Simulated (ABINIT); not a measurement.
## SnO: effective mass calculation (part 1 of 2)

- system: SnO (P4/nmm, 4 atoms in the cell)
- method: Kohn-Sham DFT of a periodic cell, LDA-Teter, PseudoDojo NC SR LDA v0.4.1 standard, no spin polarisation (ABINIT 10.8.3)

The structure derives from a Materials Project entry. Some settings of this run were made unusual or wrong on purpose.

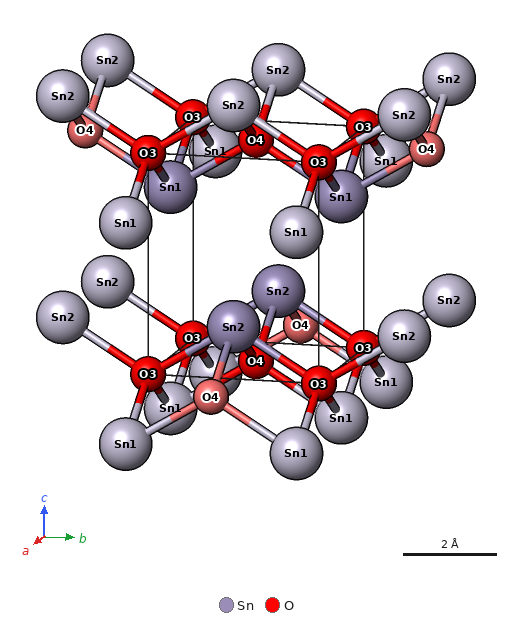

**Figure 1.** The structure (ball-and-stick view of the cell of the calculation, seen slightly off an axis; neighbours outside the cell are drawn fainter; atoms are numbered from 1 in the order of the input). An atom can appear more than once, as a periodic image. Near neighbours in the periodic cell (some may lie outside the picture): Sn has 4 O at 2.23 Å; O has 4 Sn at 2.23 Å.

The input
```
# Datasets
ndtset 3

# Pseudopotentials
pp_dirpath "./"
pseudos "Sn.upf, O.upf"

# Structure
acell 3.81369522 3.81369522 4.8869133 Angstrom
rprim
     1.0000000000     0.0000000000     0.0000000000
     0.0000000000     1.0000000000     0.0000000000
     0.0000000000     0.0000000000     1.0000000000
ntypat 2
znucl 50 8
natom 4
typat 1 1 2 2
xred
            1/2            0.0   0.7646261400
            0.0            1/2   0.2353738600
            0.0            0.0            0.0
            1/2            1/2            0.0

# Plane-wave basis
ecut 42.0

# Exchange and correlation
ixc 1

# Bands and occupations
occopt 1

# SCF cycle
nstep 50
diemac 6.0

# Output
iomode 3
prteig 0
prtebands 0

# Dataset 1: ground state
kptopt1 1
ngkpt1 5 5 4
nshiftk1 1
shiftk1 0.0 0.0 0.0
nband1 20
tolvrs1 1.0e-14
prtden1 1
prtwf1 0

# Datasets 2 and 3: the band edges
kptopt2 0
nkpt2 2
kpt2
  0.0 0.0 0.0
  0.4000000000 0.4000000000 0.0
istwfk2 2*1
nband2 26
getden2 1
kptopt3 0
nkpt3 2
kpt3
  0.0 0.0 0.0
  0.4000000000 0.4000000000 0.0
istwfk3 2*1
nband3 26
getden3 1

# Dataset 2: bands at fixed density
iscf2 -2
nbdbuf2 2
tolwfr2 1.0e-20
nstep2 200

# Dataset 3: effective masses
iscf3 -3
getwfk3 2
rfdir3 1 1 1
nqpt3 1
qpt3 0.0 0.0 0.0
tolwfr3 1.0e-20
nbdbuf3 2
nstep3 200
efmas3 1
efmas_bands3 20 20 21 21
efmas_calc_dirs3 1
efmas_n_dirs3 5
efmas_dirs3
  1 0 0
  0 1 0
  0 0 1
  1 1 0
  1 1 1
efmas_ntheta3 60
prtwf3 0
prtden3 0
prtpot3 0
```

Hardware: 1 thread of Arm Neoverse V1, 112 GiB of memory available, shared host.

Command:
```bash
abinit run.abi > log 2>&1
```

What the program printed
```
.Version 10.8.3 of ABINIT
 DATASET    1 : space group P4/n m m (#129); Bravais tP (primitive tetrag.)
================================================================================
 Values of the parameters that define the memory need for DATASET  1.
     intxc =       0    ionmov =       0      iscf =       7    lmnmax =       6
     lnmax =       6     mgfft =      54  mpssoang =       3    mqgrid =    3001
     natom =       4  nloc_mem =       1    nspden =       1   nspinor =       1
    nsppol =       1      nsym =      16    n1xccc =    2501    ntypat =       2
    occopt =       1   xclevel =       1
       mpw =        6255          nfft =      109350          nkpt =          18
================================================================================
================================================================================

 DATASET    2 : space group P4/n m m (#129); Bravais tP (primitive tetrag.)
================================================================================
 Values of the parameters that define the memory need for DATASET  2.
     intxc =       0    ionmov =       0      iscf =      -2    lmnmax =       6
     lnmax =       6     mgfft =      54  mpssoang =       3    mqgrid =    3001
     natom =       4  nloc_mem =       1    nspden =       1   nspinor =       1
    nsppol =       1      nsym =      16    n1xccc =    2501    ntypat =       2
    occopt =       1   xclevel =       1
       mpw =        6223          nfft =      109350          nkpt =           2
================================================================================
================================================================================

 DATASET    3 : space group P4/n m m (#129); Bravais tP (primitive tetrag.)
================================================================================
 Values of the parameters that define the memory need for DATASET  3.
     intxc =       0    ionmov =       0      iscf =      -3    lmnmax =      18
     lnmax =       6     mgfft =      54  mpssoang =       3    mqgrid =    3001
     natom =       4  nloc_mem =       1    nspden =       1   nspinor =       1
    nsppol =       1      nsym =      16    n1xccc =    2501    ntypat =       2
    occopt =       1   xclevel =       1
       mpw =        6223          nfft =      109350          nkpt =           2
================================================================================
================================================================================

--------------------------------------------------------------------------------
------------- Echo of variables that govern the present computation ------------
--------------------------------------------------------------------------------
 -outvars: echo values of preprocessed input variables --------
            acell      7.2068394935E+00  7.2068394935E+00  9.2349277381E+00 Bohr
              amu      1.18710000E+02  1.59994000E+01
           diemac      6.00000000E+00
             ecut      4.20000000E+01 Hartree
           getden1          0
           getden2          1
           getden3          1
           getwfk1          0
           getwfk2          0
           getwfk3          2
             iscf1          7
             iscf2         -2
             iscf3         -3
           jdtset        1    2    3
           kptopt1          1
           kptopt2          0
           kptopt3          0
         kptrlatt        5    0    0      0    5    0      0    0    4
          kptrlen1     3.60341975E+01
          kptrlen2     3.00000000E+01
          kptrlen3     3.00000000E+01
            natom           4
            nband1         20
            nband2         26
            nband3         26
           nbdbuf1          0
           nbdbuf2          2
           nbdbuf3          2
           ndtset           3
            ngfft          45      45      54
             nkpt1         18
             nkpt2          2
             nkpt3          2
             nqpt1          0
             nqpt2          0
             nqpt3          1
            nstep1         50
            nstep2        200
            nstep3        200
             nsym          16
           ntypat           2
           prtden1          1
           prtden2          1
           prtden3          0
        prtebands           0
           prteig           0
            prtwf1          0
            prtwf2          1
            prtwf3          0
           shiftk1     0.00000000E+00  0.00000000E+00  0.00000000E+00
           shiftk2     5.00000000E-01  5.00000000E-01  5.00000000E-01
           shiftk3     5.00000000E-01  5.00000000E-01  5.00000000E-01
          spgroup         129
           tolvrs1     1.00000000E-14
           tolvrs2     0.00000000E+00
           tolvrs3     0.00000000E+00
           tolwfr1     0.00000000E+00
           tolwfr2     1.00000000E-20
           tolwfr3     1.00000000E-20
            typat      1  1  2  2
           useylm1          0
           useylm2          0
           useylm3          1
           xangst      1.9068476100E+00  0.0000000000E+00  3.7366616531E+00
                       0.0000000000E+00  1.9068476100E+00  1.1502516469E+00
                       0.0000000000E+00  0.0000000000E+00  0.0000000000E+00
                       1.9068476100E+00  1.9068476100E+00  0.0000000000E+00
            xcart      3.6034197467E+00  0.0000000000E+00  7.0612671495E+00
                       0.0000000000E+00  3.6034197467E+00  2.1736605885E+00
                       0.0000000000E+00  0.0000000000E+00  0.0000000000E+00
                       3.6034197467E+00  3.6034197467E+00  0.0000000000E+00
             xred      5.0000000000E-01  0.0000000000E+00  7.6462614000E-01
                       0.0000000000E+00  5.0000000000E-01  2.3537386000E-01
                       0.0000000000E+00  0.0000000000E+00  0.0000000000E+00
                       5.0000000000E-01  5.0000000000E-01  0.0000000000E+00
            znucl       50.00000    8.00000

================================================================================

 chkinp: Checking input parameters for consistency, jdtset=   1.

 chkinp: Checking input parameters for consistency, jdtset=   2.

 chkinp: Checking input parameters for consistency, jdtset=   3.

================================================================================
== DATASET  1 ==================================================================

--- !DatasetInfo
iteration_state: {dtset: 1, }
dimensions: {natom: 4, nkpt: 18, mband: 20, nsppol: 1, nspinor: 1, nspden: 1, mpw: 6255, }
cutoff_energies: {ecut:  42.0, pawecutdg:  -1.0, }
electrons: {nelect:   4.00000000E+01, charge:   0.00000000E+00, occopt:   1.00000000E+00, tsmear:   1.00000000E-02, }
meta: {optdriver: 0, ionmov: 0, optcell: 0, iscf: 7, paral_kgb: 0, }
...

 Exchange-correlation functional for the present dataset will be:
  LDA: new Teter (4/93) with spin-polarized option - ixc=1
  S. Goedecker, M. Teter, J. Huetter, PRB 54, 1703 (1996)

 Real(R)+Recip(G) space primitive vectors, cartesian coordinates (Bohr,Bohr^-1):
 R(1)=  7.2068395  0.0000000  0.0000000  G(1)=  0.1387571  0.0000000  0.0000000
 R(2)=  0.0000000  7.2068395  0.0000000  G(2)=  0.0000000  0.1387571  0.0000000
 R(3)=  0.0000000  0.0000000  9.2349277  G(3)=  0.0000000  0.0000000  0.1082846
 Unit cell volume ucvol=  4.7964862E+02 bohr^3
 Angles (23,13,12)=  9.00000000E+01  9.00000000E+01  9.00000000E+01 degrees

 getcut: wavevector=  0.0000  0.0000  0.0000  ngfft=  45  45  54
         ecut(hartree)=     42.000   => boxcut(ratio)=   2.00434

--- Pseudopotential description ------------------------------------------------
- pspini: atom type   1  psp file is ./Sn.upf
  50.00000  14.00000  180309                  znucl, zion, pspdat
12 -1012 2 -1 1608                            pspcod,pspxc,lmax,lloc,mmax
     nproj     2     2     2

- pspini: atom type   2  psp file is ./O.upf
   8.00000   6.00000  201201                  znucl, zion, pspdat
12 -1012 2 -1 926                             pspcod,pspxc,lmax,lloc,mmax
     nproj     2     2     1

   3.10050884E+03                                ecore*ucvol(ha*bohr**3)
--------------------------------------------------------------------------------

================================================================================

--- !BeginCycle
iteration_state: {dtset: 1, }
solver: {iscf: 7, nstep: 50, nline: 4, wfoptalg: 0, }
tolerances: {tolvrs: 1.00E-14, }
...

     iter   Etot(hartree)      deltaE(h)  residm     vres2
 ETOT  1  -188.71895814091    -1.887E+02 4.649E-01 4.509E+02
 ETOT  2  -190.12112652698    -1.402E+00 9.651E-02 2.832E+02
 ETOT  3  -190.18095872994    -5.983E-02 2.442E-03 2.569E+02
 ETOT  4  -190.17734859371     3.610E-03 1.521E-04 3.020E+02
 ETOT  5  -190.20961366726    -3.227E-02 3.998E-04 1.357E+01
 ETOT  6  -190.21120795076    -1.594E-03 1.087E-05 9.509E+00
 ETOT  7  -190.21144394640    -2.360E-04 1.216E-06 5.936E+00
 ETOT  8  -190.21177825439    -3.343E-04 3.585E-06 4.339E-01
 ETOT  9  -190.21180579738    -2.754E-05 9.633E-07 1.036E-03
 ETOT 10  -190.21180610557    -3.082E-07 4.652E-08 1.044E-05
 ETOT 11  -190.21180611006    -4.494E-09 3.491E-09 4.532E-05
 ETOT 12  -190.21180611363    -3.574E-09 2.594E-10 3.821E-06
 ETOT 13  -190.21180611390    -2.624E-10 3.256E-11 3.620E-08
 ETOT 14  -190.21180611389     5.485E-12 1.122E-12 6.494E-09
 ETOT 15  -190.21180611389    -1.990E-12 2.295E-13 1.035E-10
 ETOT 16  -190.21180611390    -5.485E-12 1.235E-14 4.912E-12
 ETOT 17  -190.21180611390    -1.165E-12 3.084E-15 6.420E-14
 ETOT 18  -190.21180611390     4.064E-12 1.333E-16 9.664E-15

 At SCF step   18       vres2   =  9.66E-15 < tolvrs=  1.00E-14 =>converged.

 Cartesian components of stress tensor (hartree/bohr^3)
  sigma(1 1)=  1.03599219E-04  sigma(3 2)=  0.00000000E+00
  sigma(2 2)=  1.03599219E-04  sigma(3 1)=  0.00000000E+00
  sigma(3 3)=  9.26322164E-05  sigma(2 1)=  0.00000000E+00

--- !ResultsGS
iteration_state: {dtset: 1, }
comment   : Summary of ground state results
lattice_vectors:
- [  7.2068395,   0.0000000,   0.0000000, ]
- [  0.0000000,   7.2068395,   0.0000000, ]
- [  0.0000000,   0.0000000,   9.2349277, ]
lattice_lengths: [   7.20684,    7.20684,    9.23493, ]
lattice_angles: [ 90.000,  90.000,  90.000, ] # degrees, (23, 13, 12)
lattice_volume:   4.7964862E+02
convergence: {deltae:  4.064E-12, res2:  9.664E-15, residm:  1.333E-16, diffor: null, }
etotal    :  -1.90211806E+02
entropy   :   0.00000000E+00
fermie    :   1.89086780E-01
cartesian_stress_tensor: # hartree/bohr^3
- [  1.03599219E-04,   0.00000000E+00,   0.00000000E+00, ]
- [  0.00000000E+00,   1.03599219E-04,   0.00000000E+00, ]
- [  0.00000000E+00,   0.00000000E+00,   9.26322164E-05, ]
pressure_GPa:  -2.9404E+00
xred      :
- [  5.0000E-01,   0.0000E+00,   7.6463E-01, Sn]
- [  0.0000E+00,   5.0000E-01,   2.3537E-01, Sn]
- [  0.0000E+00,   0.0000E+00,   0.0000E+00,  O]
- [  5.0000E-01,   5.0000E-01,   0.0000E+00,  O]
cartesian_forces: # hartree/bohr
- [  2.18920071E-31,   1.16301287E-31,   3.78572280E-03, ]
- [ -6.56760212E-31,  -3.48903862E-31,  -3.78572280E-03, ]
- [  2.18920071E-31,   1.16301287E-31,  -0.00000000E+00, ]
- [  2.18920071E-31,   1.16301287E-31,  -0.00000000E+00, ]
force_length_stats: {min:   2.47895112E-31, max:   3.78572280E-03, mean:   1.89286140E-03, }
...

 Integrated electronic density in atomic spheres:
 ------------------------------------------------
 Atom  Sphere_radius  Integrated_density
    1        2.00000         10.51390354
    2        2.00000         10.51390354
    3        2.00000          6.17740059
    4        2.00000          6.16612433
================================================================================

 ----iterations are completed or convergence reached----

 Mean square residual over all n,k,spin=   72.218E-20; max=  13.331E-17
 reduced coordinates (array xred) for    4 atoms
       0.500000000000      0.000000000000      0.764626140000
       0.000000000000      0.500000000000      0.235373860000
       0.000000000000      0.000000000000      0.000000000000
       0.500000000000      0.500000000000      0.000000000000
 rms dE/dt=  1.4273E-02; max dE/dt=  3.4961E-02; dE/dt below (all hartree)
    1       0.000000000000      0.000000000000     -0.034960876498
    2       0.000000000000      0.000000000000      0.034960876498
    3       0.000000000000      0.000000000000      0.000000000000
    4       0.000000000000      0.000000000000      0.000000000000
```
